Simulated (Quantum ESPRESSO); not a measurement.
# K₂Te: infrared lines

K₂Te in the cubic space group Fm3̄m, with a = 7.921 Å. The modes were computed with LDA in Quantum ESPRESSO (a plane-wave cutoff of 925 eV and 6 × 6 × 6 k-points), at the computed lattice constants. Each line is drawn with a width of 4 cm⁻¹, chosen for the plot; the lines are those of transverse modes, and the longitudinal ones of polar modes lie higher.

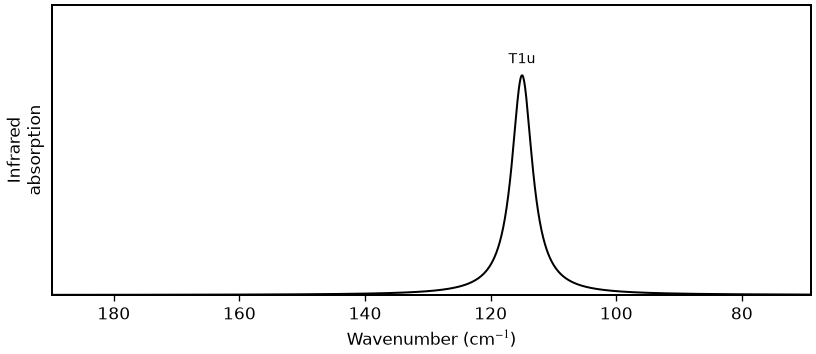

## Exercises

1. At which wavenumber is the strongest infrared line?
2. How many lines does the infrared spectrum show, counting those above 3 % of the strongest?

## Answers

1. 115.0 cm⁻¹.
2. One, although there are 6 optical modes at the zone centre.

| frequency (cm⁻¹) | modes | symmetry | infrared (strongest = 100) |
| --- | --- | --- | --- |
| 115.0 | 3 | T1u | 100 |
| 117.7 | 3 | T2g | 0 |

Wall times in the study that this comes from, which may hold more runs than are used here (LDA, K2Te, 3 atoms, k-mesh 6×6×6, cutoff 68 Ry), on shared hosts:

| program | run | hardware | wall time |
| --- | --- | --- | --- |
| Quantum ESPRESSO's pw.x | SCF | 4 MPI ranks of Arm Neoverse V2 | 14 s |
| Quantum ESPRESSO's ph.x | phonons by linear response | 4 MPI ranks of Arm Neoverse V2 | 6.3 min |
| Quantum ESPRESSO's dynmat.x | zone-centre modes, IR and Raman | 1 thread of Arm Neoverse V2 | 0.47 s |

Each time is that of one step. Some steps read the files of earlier runs, which need not all be listed here.

[This study's Quantum ESPRESSO runs used version 7.5.]
